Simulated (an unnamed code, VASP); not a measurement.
# Cross-check of HgI2 between VASP and the unnamed code

Aim: how closely do two programs agree when they are given the same cell, functional and k mesh?

Method: plane waves, with VASP 6.6.1 beside it; single point at LDA, in the unnamed code.

### 1. Starting point

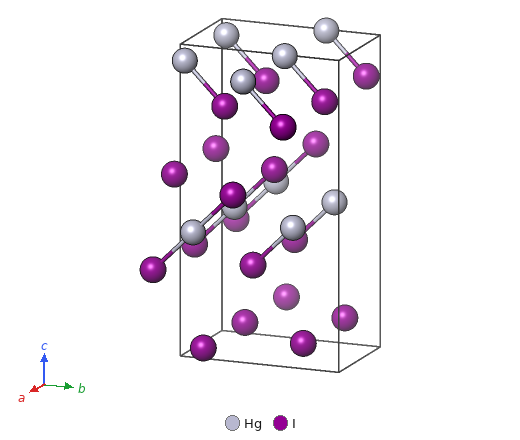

The cell as given, slightly off an axis (mercury light grey, iodine purple). 2×1×1 cells are drawn. This picture shows the conventional cell, with its axes. Bonds to atoms that aren't drawn are left out. Some periodic images of atoms are drawn too.

### 2. VASP: single point, LDA

With cell and atoms fixed, the geometry can't cause a difference; cores, projectors, grids and the points listed under the comparison can.

Lines of VASP's logs that name or quote its potential files are left out.

The input, INCAR:

```
SYSTEM = HgI2
PREC = Accurate
ENCUT = 400
EDIFF = 1E-07
NELM = 100
ISMEAR = 0
SIGMA = 0.01
LREAL = .FALSE.
ALGO = Normal
GGA = CA
NBANDS = 32
LORBIT = 11
LWAVE = .FALSE.
LCHARG = .FALSE.
KPAR = 2
```

The input, POSCAR:

```
HgI2
1.0
    2.3668000000     -3.7041500000      0.0000000000
    2.3668000000      3.7041500000      0.0000000000
    0.0000000000      0.0000000000     13.9430000000
Hg I
2 4
Direct
    0.3414000000      0.6586000000      0.5039000000
    0.6586000000      0.3414000000      0.0039000000
    0.5931000000      0.4069000000      0.3711000000
    0.4069000000      0.5931000000      0.8711000000
    0.0894000000      0.9106000000      0.6368000000
    0.9106000000      0.0894000000      0.1368000000
```

The input, KPOINTS:

```
Automatic mesh
0
Gamma
5 5 2
0 0 0
```

The projector-augmented-wave data sets are Hg and I (PBE family, release 64).

Command:

```
$ mpirun -np 2 vasp_std
```

Numbers of over 12 decimals in the logs are rounded to 6 here.

Log:

```text
[banner, memory and clock lines left out]
running    2 mpi-ranks, on    1 nodes
 distrk:  each k-point on    1 cores,    2 groups
 distr:  one band on    1 cores,    1 groups

 POSCAR found type information on POSCAR HgI
 POSCAR found :  2 types and       6 ions
|                                                                             |
|               ----> ADVICE to this user running VASP <----                  |
|                                                                             |
|     You enforced a specific xc type in the INCAR file but a different       |
|     [... a line on the potential file left out ...]
|     I HOPE YOU KNOW WHAT YOU ARE DOING!                                     |
|                                                                             |

 LDA part: xc-table for (Slater(with rela. corr.)+CA(PZ))
 , standard interpolation
 POSCAR, INCAR and KPOINTS ok, starting setup
 FFT: planning ... GRIDC
 FFT: planning ... GRID_SOFT
 FFT: planning ... GRID
 WAVECAR not read
 entering main loop
       N       E                     dE             d eps       ncg     rms          rms(c)
DAV:   1     0.308019286053E+03    0.30802E+03   -0.18720E+04  1152   0.111E+03
DAV:   2     0.828084160649E+01   -0.29974E+03   -0.29201E+03  1456   0.255E+02
DAV:   3    -0.120342907424E+02   -0.20315E+02   -0.20233E+02  1392   0.679E+01
DAV:   4    -0.123975054252E+02   -0.36321E+00   -0.36307E+00  1408   0.926E+00
DAV:   5    -0.124010682902E+02   -0.35629E-02   -0.35627E-02  1368   0.108E+00    0.106E+01
DAV:   6    -0.114072584482E+02    0.99381E+00   -0.24150E+00  1208   0.157E+01    0.877E+00
DAV:   7    -0.113588278332E+02    0.48431E-01   -0.81635E-01  1304   0.427E+00    0.423E+00
DAV:   8    -0.113450616792E+02    0.13766E-01   -0.11176E-01  1224   0.278E+00    0.814E-01
DAV:   9    -0.113421744438E+02    0.28872E-02   -0.18434E-02  1176   0.125E+00    0.246E-01
DAV:  10    -0.113420725895E+02    0.10185E-03   -0.16898E-03  1368   0.289E-01    0.170E-01
DAV:  11    -0.113420459238E+02    0.26666E-04   -0.15616E-04  1216   0.694E-02    0.772E-02
DAV:  12    -0.113420476431E+02   -0.17192E-05   -0.11380E-04  1272   0.828E-02    0.307E-02
DAV:  13    -0.113420464220E+02    0.12210E-05   -0.14597E-05  1184   0.270E-02    0.251E-02
DAV:  14    -0.113420463613E+02    0.60709E-07   -0.42240E-07  1344   0.319E-03
   1 F= -.11342046E+02 E0= -.11342046E+02  d E =-.328281E-28
```

From OUTCAR (step 2):

```text
ion  position               nearest neighbor table
   1  0.341  0.659  0.504-   3 2.63   5 2.63   5 3.52   5 3.52   3 3.52   3 3.52
   2  0.659  0.341  0.004-   4 2.63   6 2.63   6 3.52   6 3.52   4 3.52   4 3.52
   3  0.593  0.407  0.371-   1 2.63   1 3.52   1 3.52
   4  0.407  0.593  0.871-   2 2.63   2 3.52   2 3.52
   5  0.089  0.911  0.637-   1 2.63   1 3.52   1 3.52
   6  0.911  0.089  0.137-   2 2.63   2 3.52   2 3.52

  LATTYP: Found a base centered orthorhombic cell.
 ALAT       =     4.7336000000
 B/A-ratio  =     1.5650456312
 C/A-ratio  =     2.9455382795

 Subroutine GETGRP returns: Found  4 space group operations
 (whereof  2 operations were pure point group operations)

The static configuration has the point symmetry C_1h.
 The point group associated with its full space group is C_2v.

 Found     18 irreducible k-points:

   k-points           NKPTS =     18   k-points in BZ     NKDIM =     18   number of bands    NBANDS=     32

   dimension x,y,z NGX =    30 NGY =   30 NGZ =   96
   dimension x,y,z NGXF=    60 NGYF=   60 NGZF=  192

   ENCUT  =  400.0 eV  29.40 Ry    5.42 a.u.   7.17  7.17 22.74*2*pi/ulx,y,z

   NELECT =      52.0000    total number of electrons

 k-points in reciprocal lattice and weights: Automatic mesh
   0.00000000  0.00000000  0.00000000       0.020
   0.20000000  0.00000000  0.00000000       0.080
   0.40000000  0.00000000  0.00000000       0.080
   0.20000000  0.20000000  0.00000000       0.040
   0.40000000  0.20000000  0.00000000       0.080
  -0.40000000  0.20000000  0.00000000       0.080
  -0.20000000  0.20000000  0.00000000       0.040
   0.40000000  0.40000000  0.00000000       0.040
  -0.40000000  0.40000000  0.00000000       0.040
[...]
0.40000000  0.40000000  0.50000000       0.040
  -0.40000000  0.40000000  0.50000000       0.040

 average (electrostatic) potential at core
       1 -41.4078       2 -41.4078       3 -93.7399       4 -93.7399       5 -93.7525
       6 -93.7525

 E-fermi :   0.9343

 k-point     1 :       0.0000    0.0000    0.0000
  band No.  band energies     occupation
    ...
     22       0.6949      2.00000
     23       0.6993      2.00000
     24       0.7326      2.00000
     25       0.7612      2.00000
     26       0.8022      2.00000
     27       2.9033      0.00000
     28       4.0600      0.00000
     29       4.8483      0.00000
     30       4.9792      0.00000
     31       6.0744      0.00000
    ...

 k-point     2 :       0.2000    0.0000    0.0000
  band No.  band energies     occupation
    ...
     22       0.4282      2.00000
     23       0.4583      2.00000
     24       0.5834      2.00000
     25       0.6250      2.00000
     26       0.7995      2.00000
     27       3.3682      0.00000
     28       3.8628      0.00000
     29       5.3346      0.00000
     30       5.4228      0.00000
     31       6.0230      0.00000
    ...

 k-point     3 :       0.4000    0.0000    0.0000
  band No.  band energies     occupation
    ...
     22       0.2619      2.00000
     23       0.3885      2.00000
     24       0.4345      2.00000
     25       0.5074      2.00000
     26       0.6768      2.00000
     27       3.1389      0.00000
     28       3.4904      0.00000
     29       4.9438      0.00000
     30       5.0277      0.00000
     31       6.1343      0.00000
    ...

  Total       -1.7447944     -1.4003170     -2.0305791      0.0000000      0.0000000      0.0000000
  in kB      -11.4345345     -9.1769974    -13.3074287      0.0000000      0.0000000      0.0000000
  external PRESSURE =     -11.3063202 kB  Pullay stress =       0.0000000 kB

  energy-cutoff  :      400.00
  volume of cell :      244.48
      direct lattice vectors                 reciprocal lattice vectors
     2.366800000 -3.704150000  0.000000000     0.211255704 -0.134983734  0.000000000
     2.366800000  3.704150000  0.000000000     0.211255704  0.134983734  0.000000000
     0.000000000  0.000000000 13.943000000     0.000000000  0.000000000  0.071720577

 POSITION                                       TOTAL-FORCE (eV/Angst)
 -----------------------------------------------------------------------------------
      2.36680      1.17496      7.02588         0.000000      0.007576      0.002866
      2.36680     -1.17496      0.05438         0.000000     -0.007576      0.002866
      2.36680     -0.68971      5.17425         0.000000     -0.104916      0.035303
      2.36680      0.68971     12.14575         0.000000      0.104916      0.035303
      2.36680      3.04185      8.87890         0.000000      0.044815     -0.038169
      2.36680     -3.04185      1.90740         0.000000     -0.044815     -0.038169
 -----------------------------------------------------------------------------------
    total drift:                               -0.000000     -0.000000      0.000277

  FREE ENERGIE OF THE ION-ELECTRON SYSTEM (eV)
  ---------------------------------------------------
  free  energy   TOTEN  =       -11.3420463613 eV

  energy  without entropy=      -11.3420463613  energy(sigma->0) =      -11.34204636

 total charge
# of ion       s       p       d       tot
------------------------------------------
    1        0.767   0.310   9.374  10.450
    2        0.767   0.310   9.374  10.450
    3        1.521   2.709   0.020   4.250
    4        1.521   2.709   0.020   4.250
    5        1.521   2.711   0.019   4.250
    6        1.521   2.711   0.019   4.250
--------------------------------------------------
tot          7.617  11.458  18.825  37.900

[... 3 further parts left out ...]
```

The PAW data sets were made with PBE, though LDA sets exist; this is a small mismatch.

### 3. The unnamed code: single point, LDA

The unnamed code runs on its default PAW (the set named soft_2) files.

The same cell, functional (in two slightly different forms), mesh and smearing now go to the unnamed code, which takes its cutoff from its data sets.

The input, input.yaml:

```yaml
crystal:
  lattice:
    - [2.3668, -3.70415, 0.0]
    - [2.3668, 3.70415, 0.0]
    - [0.0, 0.0, 13.943]
  atoms:
    - { symbol: Hg, position: [0.3414, 0.6586, 0.5039] }
    - { symbol: Hg, position: [0.6586, 0.3414, 0.0039] }
    - { symbol: I, position: [0.5931, 0.4069, 0.3711] }
    - { symbol: I, position: [0.4069, 0.5931, 0.8711] }
    - { symbol: I, position: [0.0894, 0.9106, 0.6368] }
    - { symbol: I, position: [0.9106, 0.0894, 0.1368] }
hamiltonian:
  xc: lda
  pseudopotentials: { kind: paw }
kpoints:
  mp_grid: { grid: [5, 5, 2] }
scf:
  occupations: { method: gaussian, width: 0.01 }
  n_extra_bands: 5
output:
  forces: true
  stress: true
  eigenvalues: true
```

Command:

```
$ dft run input.yaml --threads 4 --pin off --max-ram 9216MiB --backend cpu --events-out ev --progress --plain --runs-dir out
```

Log:

```text
scf.n_extra_bands = 5 over 54 filled bands (N_el = 108.0): the run solves 59 bands
Engine: dft, aarch64-unknown-linux-gnu
Pseudopotentials: kind: paw
Pseudopotential: Hg, paw, valence charge 20, recommended cutoff 420 eV (normal), Hg.paw
Pseudopotential: I, paw, valence charge 17, recommended cutoff 420 eV (normal), I.paw
Functional definition: SPW92
  exchange = slater_x
  correlation = pw_c
Crystal: 6 atoms, lattice volume = 244.476 Å³
Basis set: ecut = 420 eV, 4801 PW (Γ)
Bands: 59, of which v1, the nominal top of the filled ones, is band 54 counted from 1 (53 counted from 0)
Symmetry: 4 space group operations
Space group: Cmc21 (ITA 36), of the structure as read, at distance tolerance 6.3e-5 Å
k-points: 18 of 50
Non-local potential: Hg, projectors of the file, l = 0: 3, l = 1: 2, l = 2: 2, l = 3: 1
Non-local potential: I, projectors of the file, l = 0: 2, l = 1: 2, l = 2: 2, l = 3: 2
PAW form: soft (Blöchl's): semilocal exchange-correlation on the pseudo side does not see the compensation charge
PAW frozen core: Hg, regenerated for the run's functional, and the local potential with it (the file was generated under x = pbe(κ = 0.804, μ = 0.219515), c = pbe(β = 0.066725))
PAW frozen core: I, regenerated for the run's functional, and the local potential with it (the file was generated under x = pbe(κ = 0.804, μ = 0.219515), c = pbe(β = 0.066725))
PAW one-centre angular grid: Hg, 590 points (default); XC on 64 Gauss nodes
PAW one-centre angular grid: I, 590 points (default); XC on 64 Gauss nodes
Initial density: superposition of atomic densities (neutral atoms: chi_scale 0, normalization atom), corrected by the library's trained network
Initial wavefunctions: pseudopotential atomic-orbital guess
Functional: x = slater, c = lda
SCF iter   1: F=—  HF=-56469.535499 eV  |F-HF|=—  |Δ(HF+E_count)|=         —  Δρ=4.19e-3  dr2=2.24e-2  ethr=1.77e-3  ⟨swp⟩=8.5  Hψ=4670  notcnv=0
preconditioner: auto → Resta (q_TF=auto, 2.381 Å⁻¹)  ε∞=4.8  [insulator: Δε(μ)=2.003 eV  Ē_g=8.741 eV  σ=0.010 eV  W_gap=1.00  n_scr=52 (ndim 8)  ℏωp=17.1 eV  f_vac=0.169  D(μ)=0.00/eV (n_scr^D=0)  ε∞_Penn≈4.8]
SCF iter   2: F=—  HF=-56469.532208 eV  |F-HF|=—  |Δ(HF+E_count)|=   3.29e-3  Δρ=2.22e-3  dr2=7.73e-3  ethr=2.07e-5  ⟨swp⟩=2.6  Hψ=1854  notcnv=0  defer=18
SCF iter   3: F=—  HF=-56469.531111 eV  |F-HF|=—  |Δ(HF+E_count)|=   1.10e-3  Δρ=4.00e-4  dr2=4.76e-4  ethr=7.16e-6  ⟨swp⟩=3.1  Hψ=1364  notcnv=0  defer=18
SCF iter   4: F=—  HF=-56469.531109 eV  |F-HF|=—  |Δ(HF+E_count)|=   2.17e-6  Δρ=1.32e-4  dr2=6.18e-5  ethr=4.41e-7  ⟨swp⟩=2.2  Hψ=1496  notcnv=0  defer=18
SCF iter   5: F=—  HF=-56469.531354 eV  |F-HF|=—  |Δ(HF+E_count)|=   2.45e-4  Δρ=4.38e-5  dr2=6.41e-6  ethr=5.72e-8  ⟨swp⟩=2.0  Hψ=1512  notcnv=0  defer=18
SCF iter   6: F=—  HF=-56469.531356 eV  |F-HF|=—  |Δ(HF+E_count)|=   1.71e-6  Δρ=1.30e-5  dr2=7.67e-7  ethr=5.94e-9  ⟨swp⟩=2.0  Hψ=1928  notcnv=0  defer=18
SCF iter   7: F=-56469.531356 eV  HF=-56469.531356 eV  |F-HF|=3.41e-9  |Δ(HF+E_count)|=   4.14e-7  Δρ=3.60e-6  dr2=6.68e-8  ethr=9.26e-11  ⟨swp⟩=11.3  Hψ=4955  notcnv=0
SCF 1 converged in 7 iterations: F = -56469.531356 eV  dr2 = 6.68e-8
  greatest PAW one-centre occupation: 1.000 electrons in one spin orbital (limit 2), on the I atom at site 2 (counted from 0), in its partial waves of l = 2
SCF converged after 7 iterations
Free energy (F): -56469.531356 eV
Harris-Foulkes:  -56469.531356 eV  (|F-HF|=3.41e-9)
Internal energy: -56469.531356 eV  (E = F + TS)
E sigma→0 (E₀):  -56469.531356 eV
Fermi energy:    5.789707 eV
--- Per-component energies (eV) ---
  E_band       = -2690.670138
  E_kinetic    = 1963.840556
  E_local      = -16247.591470  (includes V_loc(G=0)·N_el)
  E_nonlocal   = -182.296017
  E_hartree    = 7689.954526
  E_xc         = -943.833544
  E_vxc        = -1034.291697  (∫ρ·V_xc dr)
  E_paw        = -37948.289636  (= ΣΔE_a)
  E_vpaw       = -2570.247315  (= ΣTr[D̂ρ^β])
  E_aug_tail   = 0.001915  (compensation charges beyond the density's cutoff)
  E_ewald      = -10805.594733
  E_core_change = 4.277046  (= ΣΔE_core)
  E_smearing   = -0.000000  (= −TS)
  E_closure    = -0.000000  (closes the sum)
  Σ components = -56469.531356   (vs F -56469.531356, Δ=0.00e0)
--- Forces (eV/Å), atoms counted from 1 ---
  atom   1  Hg     0.00000000     0.00695297     0.00254924
  atom   2  Hg     0.00000000    -0.00695297     0.00254924
  atom   3  I      0.00000000    -0.02949158     0.12002028
  atom   4  I      0.00000000     0.02949158     0.12002028
  atom   5  I      0.00000000    -0.03034752    -0.12254385
  atom   6  I      0.00000000     0.03034752    -0.12254385
  max |Σ_I F_I| component: 5.13e-5 eV/Å
--- Stress (GPa, compression-positive) ---
       -1.163918       0.000000       0.000000
        0.000000      -1.324493       0.000000
        0.000000       0.000000      -1.720142
  P = ⅓ Tr σ = -1.4029 GPa (-14.029 kbar)
--- Band table (eV; the first three rows and the last of 18) ---
  k-point 0: bands = [... 50 lower, 4.6185, 4.6583, 4.6803, 4.7260, 6.8148, 7.9669, 8.7875, 8.9109, ... 1 higher]
  k-point 1: bands = [... 50 lower, 4.6400, 4.6400, 4.7812, 4.7812, 7.3948, 7.3948, 8.8708, 8.8708, ... 1 higher]
  k-point 2: bands = [... 50 lower, 4.3812, 4.5090, 4.5450, 4.7235, 7.2771, 7.7709, 9.2779, 9.3625, ... 1 higher]
  k-point 17: bands = [... 50 lower, 4.3517, 4.3517, 4.3900, 4.3900, 7.0190, 7.0190, 9.5054, 9.5054, ... 1 higher]
```

The job ended after 5.2 s (4 threads of Arm Neoverse V1, shared host; peak memory 0.68 GiB; 20 s of CPU time).

The column dr2 measures how far the density is from self-consistency, as an energy; F and HF (Harris–Foulkes) agree once it is small.

The run ends at a pressure of -1.40 GPa, with forces up to 0.13 eV/Å.

### 4. Comparison

Known differences besides the PAW data sets themselves: the two LDA forms differ slightly; the data sets hold 108 valence electrons in the unnamed code (default PAW (the set named soft_2) files) and 52 in VASP; the cutoff is 420 eV in the unnamed code and 400 eV in VASP; the unnamed code makes its cores anew for this functional, VASP keeps those of its PBE data sets. Total energies have different zeros and are not compared.

Both answers:

| quantity | unnamed code | VASP | difference |
| --- | --- | --- | --- |
| pressure (GPa) | -1.40 | -1.13 | -0.27 |
| gap on the k mesh (eV) | 2.017 | 2.023 | -0.006 |

Forces (eV/Å; atoms numbered as in POSCAR):

| atom | unnamed code x, y, z | VASP x, y, z |
| --- | --- | --- |
| Hg1 | 0.000, 0.007, 0.003 | 0.000, 0.008, 0.003 |
| Hg2 | 0.000, -0.007, 0.003 | 0.000, -0.008, 0.003 |
| I3 | 0.000, -0.029, 0.120 | 0.000, -0.105, 0.035 |
| I4 | 0.000, 0.029, 0.120 | 0.000, 0.105, 0.035 |
| I5 | 0.000, -0.030, -0.123 | 0.000, 0.045, -0.038 |
| I6 | 0.000, 0.030, -0.123 | 0.000, -0.045, -0.038 |

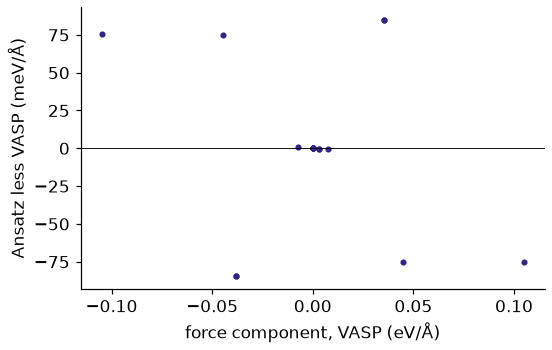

Difference of the force components against their size.

The forces differ by 53 meV/Å r.m.s., which is 127.4 % of the r.m.s. force of 0.04 eV/Å (both taken over all components).

### 5. Looking for the cause

The difference is large enough to ask for its cause, so further runs change the set-up of one program at a time, as the table lists.

| run | r.m.s. force difference (meV/Å) |
| --- | --- |
| as above | 53 |
| cores kept as stored, as VASP does, whose cores stay as stored | 50 |
| unnamed code's larger PAW set (cutoff 1000 eV) | 52 |
| norm-conserving potentials (cutoff 952 eV) | 70 |

Wall times of the further runs, in the table's order: the unnamed code 5.2 s, the unnamed code 31 s and the unnamed code 19 s, on 4 threads of Arm Neoverse V1, shared host.

### 6. Results

```yaml
r_m_s_force_difference_single_point_lda: 53 meV/Å
```

The r.m.s. force difference is 53 meV/Å (single point, LDA), beyond the 12 meV/Å picked in this series as the mark of a large difference. For single point, LDA: no further run halves the r.m.s. force difference; only the unnamed code's side was varied. 1 further run on this material is not shown. Differences of this kind measure data sets and numerical settings, not the functional's error against experiment.

[Lines on the potential files, build, host, timing and source positions are cut from VASP's logs without a mark.]

[Logs are printed without paths, hosts, clocks, repeated set-up lines and the standing remarks that a program may print on its own settings, such as how far it seeks lower states.]

[Hosts, paths, dates, database ids (printed as entryN), source tags and the programs' standing remarks are cut or masked in the printed files.]
